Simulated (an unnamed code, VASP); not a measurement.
# LaP: VASP beside the unnamed code

Wanted: the spread between two codes on one cell, functional and k mesh.

Program: the unnamed code. Level of theory: plane waves, with VASP 6.6.1 beside it; relaxation of cell and atoms at PBE. Results are calculated unless marked as measured.

### Step 1. Set-up

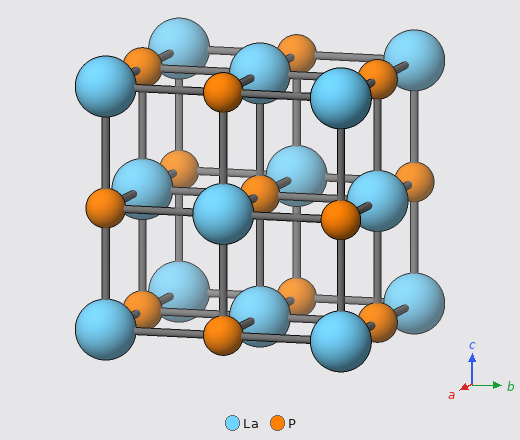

Start, viewed slightly off an axis; lanthanum blue, phosphorus orange. This picture shows the conventional cell, with its axes. Some periodic images of atoms are drawn too.

### Step 2. The unnamed code: relaxation of cell and atoms, PBE

The unnamed code runs on its default PAW (the set named soft_2) files.

The relaxed volume is the usual yardstick between codes: its relative difference is about their pressure difference at one cell divided by the bulk modulus.

Contents of input.yaml:

```yaml
crystal:
  lattice:
    - [0.0, 3.0125, 3.0125]
    - [3.0125, 0.0, 3.0125]
    - [3.0125, 3.0125, 0.0]
  atoms:
    - { symbol: La, position: [0.0, 0.0, 0.0] }
    - { symbol: P, position: [0.5, 0.5, 0.5] }
hamiltonian:
  xc: pbe
  pseudopotentials: { kind: paw }
kpoints:
  mp_grid: { grid: [8, 8, 8] }
scf:
  occupations: { method: fermi_dirac, width: 0.05 }
relax:
  f_tol: 0.01
  max_steps: 60
  cell: { stress_tol: 0.05 }
output:
  forces: true
  stress: true
```

Started as:

```
$ dft run input.yaml --threads 4 --pin off --max-ram 9216MiB --backend cpu --events-out ev --progress --plain --runs-dir out
```

Numbers of over 12 decimals in the logs are rounded to 6 here.

What it wrote:

```text
Engine: dft, aarch64-unknown-linux-gnu
Pseudopotentials: kind: paw
Pseudopotential: La, paw, valence charge 11, recommended cutoff 420 eV (normal), La.paw
Pseudopotential: P, paw, valence charge 5, recommended cutoff 420 eV (normal), P.paw
Functional definition: PBE
  parameter kappa = 0.804
  parameter beta = 0.066725
  exchange = pbe_x(kappa = kappa, mu = beta*pi^2/3)
  correlation = pbe_c(beta = beta)
Crystal: 2 atoms, lattice volume = 54.678 Å³
Basis set: ecut = 420 eV, 1067 PW (Γ), exchange–correlation on 60×60×60 points (8 copies of the dense FFT grid, shifted against one another)
Bands: 12, of which v1, the nominal top of the filled ones, is band 8 counted from 1 (7 counted from 0)
Symmetry: 48 space group operations
Space group: Fm-3m (ITA 225), of the structure as read, at distance tolerance 3.8e-5 Å
k-points: 29 of 512
Non-local potential: La, projectors of the file, l = 0: 3, l = 1: 2, l = 2: 2, l = 3: 3
Non-local potential: P, projectors of the file, l = 0: 2, l = 1: 2, l = 2: 2
PAW form: soft (Blöchl's): semilocal exchange-correlation on the pseudo side does not see the compensation charge
PAW one-centre angular grid: La, 590 points (default); XC on 64 Gauss nodes
PAW one-centre angular grid: P, 110 points (default); XC on 64 Gauss nodes
Initial density: superposition of atomic densities (neutral atoms: chi_scale 0, normalization atom), corrected by the library's trained network
Initial wavefunctions: pseudopotential atomic-orbital guess
Functional: x = pbe(κ = 0.804, μ = 0.219515), c = pbe(β = 0.066725)
SCF iter   1: F=—  HF=-7008.956748 eV  |F-HF|=—  |Δ(HF+E_count)|=         —  Δρ=1.02e-3  dr2=1.16e-3  ethr=1.77e-3  ⟨swp⟩=5.1  Hψ=1897  notcnv=0
preconditioner: auto → none  [insulator: Δε(μ)=0.159 eV  Ē_g=10.940 eV  σ=0.050 eV  W_gap=0.64  n_scr=14 (ndim 8)  ℏωp=18.8 eV  f_vac=0.000  D(μ)=0.23/eV (n_scr^D=0)  ε∞_Penn≈4.0]
SCF iter   2: F=—  HF=-7008.955825 eV  |F-HF|=—  |Δ(HF+E_count)|=   9.24e-4  Δρ=5.96e-4  dr2=3.56e-4  ethr=7.26e-6  ⟨swp⟩=2.4  Hψ=940  notcnv=0
SCF iter   3: F=—  HF=-7008.955744 eV  |F-HF|=—  |Δ(HF+E_count)|=   8.03e-5  Δρ=2.23e-4  dr2=6.80e-6  ethr=2.23e-6  ⟨swp⟩=2.0  Hψ=502  notcnv=0
SCF iter   4: F=—  HF=-7008.955761 eV  |F-HF|=—  |Δ(HF+E_count)|=   1.70e-5  Δρ=6.91e-5  dr2=9.44e-7  ethr=4.25e-8  ⟨swp⟩=2.2  Hψ=587  notcnv=0
iter 5 did not close the SCF: its close was put off for the readings that it lacked (scf_convergence_deferred on its scf_iter line)
SCF iter   5: F=-7008.955764 eV  HF=-7008.955764 eV  |F-HF|=3.55e-8  |Δ(HF+E_count)|=   2.67e-6  Δρ=1.48e-5  dr2=8.14e-8  ethr=5.90e-9  ⟨swp⟩=2.0  Hψ=554  notcnv=0
SCF iter   6: F=-7008.955764 eV  HF=-7008.955764 eV  |F-HF|=3.31e-9  |Δ(HF+E_count)|=   1.96e-8  Δρ=6.18e-6  dr2=1.20e-8  ethr=5.09e-10  ⟨swp⟩=3.0  Hψ=1350  notcnv=0
SCF 1 converged in 6 iterations: F = -7008.955764 eV  dr2 = 1.20e-8
  greatest PAW one-centre occupation: 0.972 electrons in one spin orbital (limit 2), on the La atom at site 0 (counted from 0), in its partial waves of l = 0
relax step   1: F+E_penalty+E_count = -7008.95576389 eV  Δ(F+E_penalty+E_count) = +0.000e0 eV  max|allowed force component| = 1.216e-30 eV/Å  Δτ_max = 0.0000 Å  P = +1.046 GPa  Ω = 54.678 Å³  (6 SCF iters, dr2 threshold 1.00e-7 eV, accepted)
[...]
relax step   2: F+E_penalty+E_count = -7008.95543082 eV  Δ(F+E_penalty+E_count) = +3.331e-4 eV  max|allowed force component| = 8.283e-30 eV/Å  Δτ_max = 0.0000 Å  P = -1.047 GPa  Ω = 56.287 Å³  energy of the carried Pulay correction = -7.881e-5 eV  (4 SCF iters, dr2 threshold 2.00e-7 eV, rejected (line search))
[...]
relax step   3: F+E_penalty+E_count = -7008.95822633 eV  Δ(F+E_penalty+E_count) = -2.462e-3 eV  max|allowed force component| = 3.418e-30 eV/Å  Δτ_max = 0.0000 Å  P = -0.022 GPa  Ω = 55.470 Å³  energy of the carried Pulay correction = -3.909e-5 eV  (6 SCF iters, accepted)
[...]
relax step   4: F+E_penalty+E_count = -7008.95826919 eV  Δ(F+E_penalty+E_count) = -4.287e-5 eV  max|allowed force component| = 3.813e-30 eV/Å  Δτ_max = 0.0000 Å  P = -0.020 GPa  Ω = 55.470 Å³  stress off target by 2.00e-2 GPa  SCF on the basis re-selected at this cell (its energy is not comparable with the rows above)  (4 SCF iters)
basis re-selected at this cell: Δ(F+E_penalty+E_count) = -4.287e-5 eV, ΔP = +0.002 GPa vs the last step (what re-selecting the basis moved, of the pressure what is left beyond the Pulay correction that the steps carried, after the strain that the cell walked since its last selection, with what the two solves' SCF thresholds leave and, on support functions, any second-order correction that the steps lacked; it is no m [...]
SCF converged after 4 iterations
Free energy (F): -7008.958269 eV
Harris-Foulkes:  -7008.958269 eV  (|F-HF|=1.00e-11)
Internal energy: -7008.956325 eV  (E = F + TS)
E sigma→0 (E₀):  -7008.957297 eV
Entropy (-TS):   -0.001945 eV (-0.972 meV/atom)
Fermi energy:    8.845289 eV
--- Per-component energies (eV) ---
  E_band       = -40.448492
  E_kinetic    = 260.944354
  E_local      = -396.859923  (includes V_loc(G=0)·N_el)
  E_nonlocal   = 129.776930
  E_hartree    = 122.793313
  E_xc         = -200.896873
  E_vxc        = -208.334629  (∫ρ·V_xc dr)
  E_paw        = -5986.066207  (= ΣΔE_a)
  E_vpaw       = -71.561867  (= ΣTr[D̂ρ^β])
  E_aug_tail   = 0.000003  (compensation charges beyond the density's cutoff)
  E_ewald      = -938.647921
  E_smearing   = -0.001945  (= −TS)
  E_closure    = -0.000000  (closes the sum)
  Σ components = -7008.958269   (vs F -7008.958269, Δ=0.00e0)
--- Forces (eV/Å), atoms counted from 1 ---
  atom   1  La    -0.00000000     0.00000000     0.00000000
  atom   2  P      0.00000000    -0.00000000     0.00000000
  max |Σ_I F_I| component: 3.55e-30 eV/Å
--- Stress (GPa, compression-positive) ---
       -0.019987      -0.000000      -0.000000
       -0.000000      -0.019987      -0.000000
       -0.000000      -0.000000      -0.019987
  P = ⅓ Tr σ = -0.0200 GPa (-0.200 kbar)
--- Relaxed structure (3 steps of the walk, 2 accepted, 1 SCFs on fresh bases) ---
  F+E_penalty+E_count = -7008.95826919 eV   max|allowed force component| = 3.813e-30 eV/Å   (the final SCF, on the basis selected at the relaxed cell)
  cell:  # Å, volume = 55.4700 Å³
    - [0, 3.026979, 3.026979]
    - [3.026979, 0, 3.026979]
    - [3.026979, 3.026979, 0]
  atoms:
    - { symbol: La, position: [0, 0, 0] }
    - { symbol: P, position: [0.500000, 0.500000, 0.500000] }
```

Wall time 2.8 s (4 threads of Arm Neoverse N1, shared host); peak memory 0.35 GiB; 8.8 s of CPU time.

### Step 3. VASP: relaxation of cell and atoms, PBE

The same cell, functional, mesh and smearing now go to VASP, with its own data sets and cutoff.

Lines of VASP's logs that name or quote its potential files are left out.

Contents of INCAR:

```
SYSTEM = LaP
PREC = Accurate
ENCUT = 520
EDIFF = 1E-06
NELM = 100
ISMEAR = -1
SIGMA = 0.05
LREAL = .FALSE.
ALGO = Normal
GGA = PE
NBANDS = 14
LASPH = .TRUE.
LORBIT = 11
LWAVE = .FALSE.
LCHARG = .FALSE.
KPAR = 2
IBRION = 2
NSW = 60
ISIF = 3
EDIFFG = -0.01
```

Contents of POSCAR:

```
LaP
1.0
    0.0000000000      3.0125000000      3.0125000000
    3.0125000000      0.0000000000      3.0125000000
    3.0125000000      3.0125000000      0.0000000000
La P
1 1
Direct
    0.0000000000      0.0000000000      0.0000000000
    0.5000000000      0.5000000000      0.5000000000
```

Contents of KPOINTS:

```
Automatic mesh
0
Gamma
8 8 8
0 0 0
```

The projector-augmented-wave data sets are La and P (PBE family, release 64).

Started as:

```
$ mpirun -np 2 vasp_std
```

What it wrote:

```text
[banner, memory and clock lines left out]
running    2 mpi-ranks, on    1 nodes
 distrk:  each k-point on    1 cores,    2 groups
 distr:  one band on    1 cores,    1 groups

 POSCAR found type information on POSCAR LaP
 POSCAR found :  2 types and       2 ions
 LDA part: xc-table for (Slater+PW92), standard interpolation
 POSCAR, INCAR and KPOINTS ok, starting setup
 FFT: planning ... GRIDC
 FFT: planning ... GRID_SOFT
 FFT: planning ... GRID
 WAVECAR not read
 entering main loop
       N       E                     dE             d eps       ncg     rms          rms(c)
DAV:   1     0.132392119129E+03    0.13239E+03   -0.57585E+03   820   0.148E+03
DAV:   2     0.140083675620E+01   -0.13099E+03   -0.12249E+03  1036   0.211E+02
DAV:   3    -0.131265601975E+02   -0.14527E+02   -0.13891E+02  1210   0.106E+02
DAV:   4    -0.137214072763E+02   -0.59485E+00   -0.59167E+00  1468   0.189E+01
DAV:   5    -0.137662211859E+02   -0.44814E-01   -0.44793E-01  1250   0.406E+00    0.421E+00
DAV:   6    -0.134343224595E+02    0.33190E+00   -0.14160E+00  1360   0.565E+00    0.290E+00
DAV:   7    -0.134383079889E+02   -0.39855E-02   -0.96383E-02  1332   0.214E+00    0.142E+00
DAV:   8    -0.134481332291E+02   -0.98252E-02   -0.34319E-02  1286   0.199E+00    0.263E-01
DAV:   9    -0.134483314111E+02   -0.19818E-03   -0.37440E-03  1444   0.794E-01    0.186E-01
DAV:  10    -0.134483483916E+02   -0.16981E-04   -0.56807E-04  1446   0.274E-01    0.474E-02
DAV:  11    -0.134483294362E+02    0.18955E-04   -0.34426E-04  1428   0.150E-01    0.278E-02
DAV:  12    -0.134483236832E+02    0.57530E-05   -0.24168E-05  1156   0.261E-02    0.725E-03
DAV:  13    -0.134483230191E+02    0.66401E-06   -0.50125E-06  1314   0.207E-02
   1 F= -.13448323E+02 E0= -.13447250E+02  d E =-.134483E+02
 curvature:   0.00 expect dE= 0.000E+00 dE for cont linesearch  0.000E+00
 trial: gam= 0.00000 g(F)=  0.498E-60 g(S)=  0.701E-02 ort = 0.000E+00 (trialstep = 0.100E+01)
 search vector abs. value=  0.701E-02
 bond charge predicted
       N       E                     dE             d eps       ncg     rms          rms(c)
DAV:   1    -0.134840774891E+02   -0.35754E-01   -0.10994E+00  1078   0.962E+00    0.943E-01
DAV:   2    -0.134565627445E+02    0.27515E-01   -0.85133E-02  1362   0.413E+00    0.448E-01
DAV:   3    -0.134489882400E+02    0.75745E-02   -0.38739E-02  1398   0.200E+00    0.134E-01
DAV:   4    -0.134489136678E+02    0.74572E-04   -0.13317E-03  1276   0.375E-01    0.857E-02
DAV:   5    -0.134489224070E+02   -0.87392E-05   -0.57923E-04  1460   0.245E-01    0.275E-02
DAV:   6    -0.134489171275E+02    0.52795E-05   -0.10684E-04  1412   0.917E-02    0.322E-02
DAV:   7    -0.134489097803E+02    0.73472E-05   -0.19865E-05  1370   0.518E-02    0.412E-03
DAV:   8    -0.134489088601E+02    0.92027E-06   -0.80376E-06  1410   0.236E-02
   2 F= -.13448909E+02 E0= -.13447997E+02  d E =-.585841E-03
 trial-energy change:   -0.000586  1 .order   -0.000697   -0.007007    0.005614
 step:   0.5421(harm=  0.5552)  dis= 0.00000  next Energy=   -13.450205 (dE=-0.188E-02)
 bond charge predicted
       N       E                     dE             d eps       ncg     rms          rms(c)
DAV:   1    -0.134574874592E+02   -0.85777E-02   -0.23258E-01  1082   0.450E+00    0.425E-01
DAV:   2    -0.134518994378E+02    0.55880E-02   -0.15606E-02  1334   0.174E+00    0.211E-01
DAV:   3    -0.134502083081E+02    0.16911E-02   -0.94339E-03  1354   0.986E-01    0.723E-02
DAV:   4    -0.134501874717E+02    0.20836E-04   -0.36468E-04  1232   0.196E-01    0.500E-02
DAV:   5    -0.134501934140E+02   -0.59423E-05   -0.10480E-04  1446   0.103E-01    0.288E-02
DAV:   6    -0.134501947260E+02   -0.13120E-05   -0.39658E-06  1140   0.116E-02    0.240E-02
DAV:   7    -0.134502047753E+02   -0.10049E-04   -0.94932E-06  1348   0.455E-02    0.258E-03
DAV:   8    -0.134502047944E+02   -0.19056E-07   -0.30537E-06  1184   0.164E-02
   3 F= -.13450205E+02 E0= -.13449227E+02  d E =-.188178E-02
 curvature:  -0.28 expect dE=-0.186E-07 dE for cont linesearch -0.186E-07
 trial: gam= 0.00000 g(F)=  0.603E-61 g(S)=  0.670E-07 ort =-0.217E-04 (trialstep = 0.908E+00)
 search vector abs. value=  0.671E-07
 reached required accuracy - stopping structural energy minimisation
```

Parts of OUTCAR (step 3):

```text
ion  position               nearest neighbor table
   1  0.000  0.000  0.000-   2 3.01   2 3.01   2 3.01   2 3.01   2 3.01   2 3.01
   2  0.500  0.500  0.500-   1 3.01   1 3.01   1 3.01   1 3.01   1 3.01   1 3.01

  LATTYP: Found a face centered cubic cell.
 ALAT       =     6.0250000000

 Subroutine GETGRP returns: Found 48 space group operations
 (whereof 48 operations were pure point group operations)

The static configuration has the point symmetry O_h .

 Found     29 irreducible k-points:

   k-points           NKPTS =     29   k-points in BZ     NKDIM =     29   number of bands    NBANDS=     14

   dimension x,y,z NGX =    32 NGY =   32 NGZ =   32
   dimension x,y,z NGXF=    64 NGYF=   64 NGZF=   64

   ENCUT  =  520.0 eV  38.22 Ry    6.18 a.u.   7.92  7.92  7.92*2*pi/ulx,y,z

   NELECT =      16.0000    total number of electrons

 k-points in reciprocal lattice and weights: Automatic mesh
   0.00000000  0.00000000  0.00000000       0.002
   0.12500000  0.00000000  0.00000000       0.016
   0.25000000  0.00000000  0.00000000       0.016
   0.37500000  0.00000000  0.00000000       0.016
   0.50000000  0.00000000  0.00000000       0.008
   0.12500000  0.12500000  0.00000000       0.012
   0.25000000  0.12500000  0.00000000       0.047
   0.37500000  0.12500000  0.00000000       0.047
   0.50000000  0.12500000  0.00000000       0.047
[...]
-0.37500000  0.50000000  0.12500000       0.023
  -0.25000000  0.50000000  0.25000000       0.012

 average (electrostatic) potential at core
       1 -96.9514       2 -80.4936

 E-fermi :   6.3921

 k-point     1 :       0.0000    0.0000    0.0000
  band No.  band energies     occupation
      1     -25.4544      2.00000
      2      -8.9761      2.00000
      3      -8.9761      2.00000
      4      -8.9761      2.00000
      5      -2.7835      2.00000
      6       6.4491      0.48423
      7       6.4491      0.48423
      8       6.4491      0.48423
      9       8.1556      0.00000
     10       8.1556      0.00000
    ...

 k-point     2 :       0.1250    0.0000    0.0000
  band No.  band energies     occupation
    ...
      4      -8.9833      2.00000
      5      -2.5835      2.00000
      6       5.7818      1.99999
      7       6.0303      1.99856
      8       6.0303      1.99856
      9       8.1560      0.00000
     10       8.3580      0.00000
     11       8.3580      0.00000
     12       9.1795      0.00000
     13       9.1983      0.00000
    ...

 k-point     3 :       0.2500    0.0000    0.0000
  band No.  band energies     occupation
    ...
      4      -9.0007      2.00000
      5      -2.0951      2.00000
      6       4.6324      2.00000
      7       5.3583      2.00000
      8       5.3583      2.00000
      9       8.2844      0.00000
     10       8.7789      0.00000
     11       8.7789      0.00000
     12       9.3399      0.00000
     13       9.3399      0.00000
    ...

  Total       -0.0009625     -0.0009625     -0.0009625      0.0000000     -0.0000000      0.0000000
  in kB       -0.0278628     -0.0278628     -0.0278628      0.0000000     -0.0000000      0.0000000
  external PRESSURE =      -0.0278628 kB  Pullay stress =       0.0000000 kB

  energy-cutoff  :      520.00
  volume of cell :       55.35
      direct lattice vectors                 reciprocal lattice vectors
     0.000000000  3.024758685  3.024758685    -0.165302443  0.165302443  0.165302443
     3.024758685  0.000000000  3.024758685     0.165302443 -0.165302443  0.165302443
     3.024758685  3.024758685  0.000000000     0.165302443  0.165302443 -0.165302443

 POSITION                                       TOTAL-FORCE (eV/Angst)
 -----------------------------------------------------------------------------------
      0.00000      0.00000      0.00000         0.000000      0.000000      0.000000
      3.02476      3.02476      3.02476        -0.000000     -0.000000     -0.000000
 -----------------------------------------------------------------------------------
    total drift:                                0.000000     -0.000000     -0.000000

  FREE ENERGIE OF THE ION-ELECTRON SYSTEM (eV)
  ---------------------------------------------------
  free  energy   TOTEN  =       -13.4502047944 eV

  energy  without entropy=      -13.4482492956  energy(sigma->0) =      -13.44922704

 reached required accuracy - stopping structural energy minimisation

 total charge
# of ion       s       p       d       f       tot
--------------------------------------------------
    1        2.017   5.669   0.658   0.132   8.475
    2        1.037   1.507   0.000   0.000   2.544
--------------------------------------------------
tot          3.054   7.176   0.658   0.132  11.019

[... 3 further parts left out ...]
```

CONTCAR:

```
LaP
   1.00000000000000
     0.0000000000000000    3.0247586845818359    3.0247586845818359
     3.0247586845818359    0.0000000000000000    3.0247586845818359
     3.0247586845818359    3.0247586845818359    0.0000000000000000
  La              P
     1     1
Direct
     0.0000000000000000    0.0000000000000000    0.0000000000000000
     0.5000000000000000    0.5000000000000000    0.5000000000000000
```

### Step 4. Differences

Known differences besides the PAW data sets themselves: both relaxations stop at a tolerance, which leaves soft axes loose, and VASP keeps its plane-wave basis; the cutoff is 420 eV in the unnamed code and 520 eV in VASP; the unnamed code adds a Pulay correction to the stress that steers its cell, VASP none. Total energies have different zeros and are not compared.

The two programs side by side:

```tsv
quantity	unnamed code	VASP	difference
volume (Å³)	55.47	55.35	+0.22 %
edge a after relaxation, in the typed setting (Å)	4.281	4.278	+0.07 %
```

The walks stopped with -0.02 GPa left in the unnamed code and 0.00 GPa in VASP; each walk ends within a tolerance, so the volume difference is uncertain by about these residues over the bulk modulus, most in soft cells.

### Step 5. Outcome

| Quantity | Value |
| --- | --- |
| difference in volume (relaxation of cell and atoms, PBE) | 0.22 % |

The difference in volume is 0.22 % (relaxation of cell and atoms, PBE), within the 1.2 % picked in this series as the mark of a large difference, as far as the stopping tolerances let one tell. How closely two codes agree says nothing of how well the functional describes the real material.

[Lines on the potential files, build, host, timing and source positions are cut from VASP's logs without a mark.]

[Logs are printed without paths, hosts, clocks, repeated set-up lines and the standing remarks that a program may print on its own settings, such as how far it seeks lower states.]

[Hosts, paths, dates, database ids (printed as entryN), source tags and the programs' standing remarks are cut or masked in the printed files.]
